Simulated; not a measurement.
# Si: Ag on a Si site, part 4 of 4

A defect calculation: Ag on a Si site in Si, supercell of 32 sites, in the charges +1, 0.

DFT LDA, scalar-relativistic, plane waves, PAW.

## Step 14: The output, continued: Ag on a Si site (a), charge +1, atoms relaxed at the host's cell

Output, continued:

```text
  E_local      = -5544.702203  (includes V_loc(G=0)·N_el)
  E_nonlocal   = 922.085324
  E_hartree    = 2367.658375
  E_xc         = -1876.990274
  E_vxc        = -1688.096499  (∫ρ·V_xc dr)
  E_paw        = -18838.143711  (= ΣΔE_a)
  E_vpaw       = -498.956021  (= ΣTr[D̂ρ^β])
  E_aug_tail   = 0.000437  (compensation charges beyond the density's cutoff)
  E_ewald      = -5139.386592
  E_core_change = 3.339060  (= ΣΔE_core)
  E_smearing   = -0.003176  (= −TS)
  E_closure    = 0.000000  (closes the sum)
  E_deformation_potential = 12.981105  (in the stress; not in F)
  Σ components = -26330.350292   (vs F -26330.350292, Δ=0.00e0)
--- Forces (eV/Å), atoms counted from 1 ---
  atom   1  Ag     0.01283572    -0.00199436     0.00230748
  atom   2  Si    -0.00455028    -0.00450329     0.00279321
  atom   3  Si    -0.00662494     0.00145518    -0.00226872
  atom   4  Si     0.00448504    -0.00026030    -0.00022805
  atom   5  Si    -0.00144174    -0.00205647     0.00475739
  atom   6  Si     0.00011189     0.01428755     0.00621506
  atom   7  Si     0.00056927     0.00228332     0.00331767
  atom   8  Si    -0.00192767     0.00037398    -0.00003760
  atom   9  Si     0.00601554    -0.00382231     0.00294865
  atom  10  Si    -0.00071902    -0.00084143     0.00415251
  atom  11  Si    -0.00007960     0.00123072     0.00150400
  atom  12  Si     0.00499888    -0.00069084    -0.01151459
  atom  13  Si    -0.00444174     0.00498629     0.00056613
  atom  14  Si     0.00384972    -0.01248603     0.00132748
  atom  15  Si     0.00877061    -0.00080144    -0.00298683
  atom  16  Si     0.00641896     0.00737259    -0.00026885
  atom  17  Si    -0.00278458     0.01604029    -0.01571059
  atom  18  Si    -0.00015290    -0.00308463     0.00637423
  atom  19  Si     0.00046410    -0.00280320    -0.00459597
  atom  20  Si     0.00062569     0.00283966    -0.00801774
  atom  21  Si    -0.00035775    -0.00024804     0.00696391
  atom  22  Si     0.00216695    -0.00262045     0.00739583
  atom  23  Si    -0.01436385    -0.00685579    -0.02377536
  atom  24  Si     0.00517494     0.00009338    -0.00860293
  atom  25  Si    -0.01198716     0.00918509     0.01801525
  atom  26  Si    -0.00183676    -0.00232922     0.00809800
  atom  27  Si    -0.00038382     0.00471907    -0.00668254
  atom  28  Si    -0.00154275    -0.00806325    -0.00609178
  atom  29  Si     0.00180028    -0.01279116     0.00938135
  atom  30  Si    -0.00065680     0.00574426     0.00791493
  atom  31  Si    -0.00287425    -0.00183525    -0.00557106
  atom  32  Si    -0.00155134    -0.00254512     0.00232270
  max |Σ_I F_I| component: 2.12e-5 eV/Å
--- Charged-cell corrections in eV (Makov–Payne, q = +1.000 e, ε = 13.264) ---
  F (periodic)     = -26330.350292  (uncorrected; the corrections below are reported, never added to it)
  E_corr1          = +0.182847  (monopole, q²α_M/2εL)
  F Makov-Payne    = -26330.167445  (F + E_corr1; no measured alignment; for a localised charge, not one spread in a band: unchecked)
  no potential alignment in this run, which stands beside a crystal: run the host's input off dft write-host-input, and read the two finished runs by dft place-levels (neither reads a slab, a wire or a sheet, whose cell leaves a vacuum)
--- Band table (eV; the first three rows and the last of 14) ---
[... 4 lines left out ...]
--- Relaxed structure (5 steps of the walk, 4 accepted, 0 SCFs on fresh bases) ---
  F+E_penalty+E_count = -26330.35029153 eV   max|allowed force component| = 2.378e-2 eV/Å
  atoms:
    - { symbol: Ag, position: [-8.065726015134278e-5, 0.4997966738277094, 0.7495162193382805] }
    - { symbol: Si, position: [0.24606621958375788, 0.2544239118788575, 0.7494052713616282] }
    - { symbol: Si, position: [0.5005650230576003, 0.0002493937676985719, 0.7494546349316872] }
    - { symbol: Si, position: [0.7443350766452231, 0.49751877593327926, 0.00014572049916750096] }
    - { symbol: Si, position: [0.7548747835155408, 0.7458740369441956, 0.7496333112001552] }
    - { symbol: Si, position: [-0.002273667004505736, 0.24423417973285255, -0.0003664555273353437] }
    - { symbol: Si, position: [0.25687847219409077, 0.0070061963024986434, 0.0030769256840845333] }
    - { symbol: Si, position: [0.5004674122292425, 0.5001752025140809, 0.24947748587326715] }
    - { symbol: Si, position: [0.5065596693291223, 0.756043490994467, 0.002462900070175411] }
    - { symbol: Si, position: [0.75508535436249, 0.25462675353014785, 0.257885291817611] }
    - { symbol: Si, position: [0.0004243323503631824, 0.00015201144767280905, 0.249434670355411] }
    - { symbol: Si, position: [0.25389314345154024, 0.5029022931297488, 0.4961413858757754] }
    - { symbol: Si, position: [0.24663666762296124, 0.7463665840005431, 0.2410821452280942] }
    - { symbol: Si, position: [0.49446958007490105, 0.24718776375074641, 0.49929102098210976] }
    - { symbol: Si, position: [0.7473470247344901, -0.006702232708442543, 0.49899904331202866] }
    - { symbol: Si, position: [0.0034238109561359475, 0.7532282280749237, 0.4965197221775902] }
    - { symbol: Si, position: [0.7368309982669573, 0.23578149912758578, 0.49594546418553603] }
    - { symbol: Si, position: [-0.00035313718961368923, 0.0031381758068612653, 0.4989933014850836] }
    - { symbol: Si, position: [0.25170003837208343, 0.7512377529566039, 0.4962501258572285] }
    - { symbol: Si, position: [0.4962662365338377, 0.24919517201594413, 0.749582744478025] }
    - { symbol: Si, position: [0.5038979502142982, 0.49933654519085297, 0.499083119757999] }
    - { symbol: Si, position: [0.7493794768555677, -0.004205632718041829, 0.7494525882761413] }
    - { symbol: Si, position: [0.011799451826572018, 0.7641839889903741, 0.75015788914756] }
    - { symbol: Si, position: [0.25008981681680015, 0.25385866203973406, -6.368435331634845e-5] }
    - { symbol: Si, position: [0.26373660604960775, 0.5107459112885898, 0.7490066909430267] }
    - { symbol: Si, position: [0.5049161741072776, 0.004631329618233232, 0.0027069252164142743] }
    - { symbol: Si, position: [0.7539624690768257, 0.7496896658656246, -4.596964651913194e-5] }
    - { symbol: Si, position: [0.0016430953616975194, 0.25072047346775284, 0.25346606570917724] }
    - { symbol: Si, position: [-0.010170995765975105, 0.48994437482846775, 0.003128799640454455] }
    - { symbol: Si, position: [0.24700809307694663, -0.0026770808075107415, 0.24556613189971538] }
    - { symbol: Si, position: [0.49738816324476337, 0.7464834735485404, 0.24529144610529013] }
    - { symbol: Si, position: [0.750998667309551, 0.501232050359408, 0.2538260928184532] }
```

It took 2.5 min on 4 threads of Arm Neoverse V2, shared host; peak memory 1.9 GiB.

The steps of the relaxation:

```
step  energy from step 1 (eV/cell)  largest force component (eV/Å)
   1                        0.0000                          0.4695
   2                       -0.0663                          0.1759
  3x                       -0.0224                          0.2938
   4                       -0.0849                          0.0317
   5                       -0.0854                          0.0238
```

Step 1 is the start. 1 step was tried and not accepted (marked x).

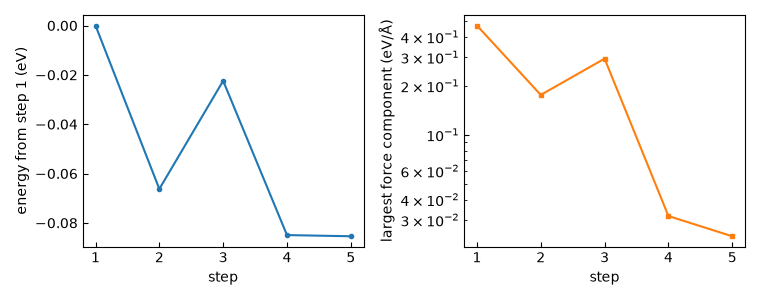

Energy and largest force along the relaxation.

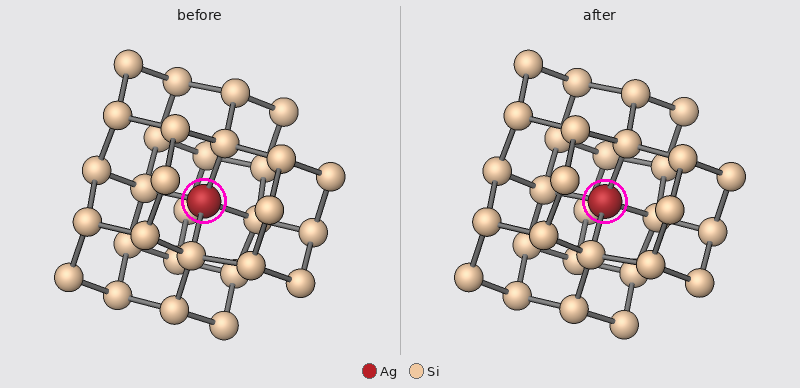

Before and after, at one scale. Each atom of the cell is drawn once, at one copy chosen for all pictures, so bonds across the cell's faces may be missing.

The largest move, 0.10 Å, is shared by several atoms, Si17 among them.

## Step 15: Formation energy and levels

| charge | E(defect cell) - E(host) (eV) | image and alignment correction (eV) | over the neutral state, Fermi level at the valence top (eV) | formation energy (eV) | moment over the host's (μB) | largest move (Å) | neighbours |
| --- | --- | --- | --- | --- | --- | --- | --- |
| +1 | -6853.607 | 0.358 | 0.135 | 2.48 | 0.00 | 0.14 | 4 Si at 2.44 Å |
| 0 | -6847.165 | 0.000 | 0.000 | 2.34 | 0.00 | 0.10 | 4 Si at 2.41 Å |

Atoms are taken from and returned to the elements' standard states: Si -608.647 eV, Ag -7458.155 eV an atom at this level. Charged cells are corrected for image charges with the static dielectric tensor and aligned with the host's potential at far atoms (dft place-levels); the valence top of the host lies at 6.219 eV on the runs' scale, and no band-filling term is added.

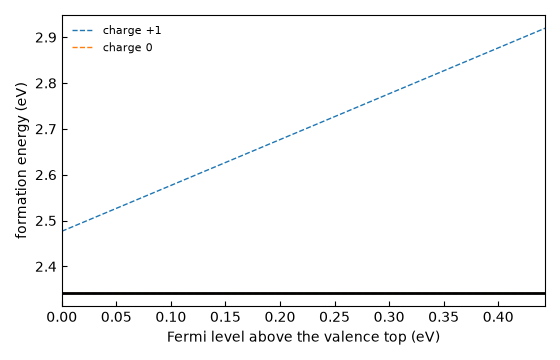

Energy of each charge state across the host's gap; the heavy line is the lowest.

## Step 16: What came out

The summary covers parts 1 to 4. Changes of volume or cell count from the first structure of part 1.

| quantity | value |
| --- | --- |
| relaxed cell (conventional) | a = 5.402 Å, b = 5.402 Å, c = 5.402 Å, α = 90.00°, β = 90.00°, γ = 90.00° |
| space group (0.01 Å) | Fd-3m (No. 227) |
| volume | 19.70 Å³/atom |
| host gap | 0.44 eV |
| formation energy, neutral | 2.34 eV |
| moment, neutral | 0.00 μB |
| nearest atoms after relaxation, one image of each, neutral | 4 Si at 2.41 Å |
| level (+1/0) above the valence top | -0.13 eV (outside the gap) |
| step 5, run with mp_grid.grid [18, 18, 18] (against step 4) | -0.1 meV/atom |
| step 9, run with xc pbesol, scf.algorithm direct_min, ecutwfc left out (against step 8) | converged; the pressure goes from 0.0 to 1.7 GPa |

The cell shrank by 2.3 % in volume on relaxing. The neutral defect costs 2.34 eV against the elements. The neutral defect adds no moment in this cell, where a carrier can spread over band states. Among the charges computed the stable one is 0 at the valence top and stays so across the gap of 0.44 eV. In charge +1 the extra carrier would gain by moving to a band edge of the host at this level and cell size; a small cell and a semilocal functional both favour that, so a real bound level isn't ruled out. The alignment term, up to 0.17 eV here, is marked as doubtful by the program in a cell of this size. Levels are placed in the host's Kohn-Sham gap, which is usually too small at this level and squeezes them. With 32 host sites the defect feels its images, so energies are good to tenths of an eV at best. Other minima may exist. Where the defect's electrons or holes spill into a band, band filling in so small a cell adds more. Some runs ended without the moments they were started with.
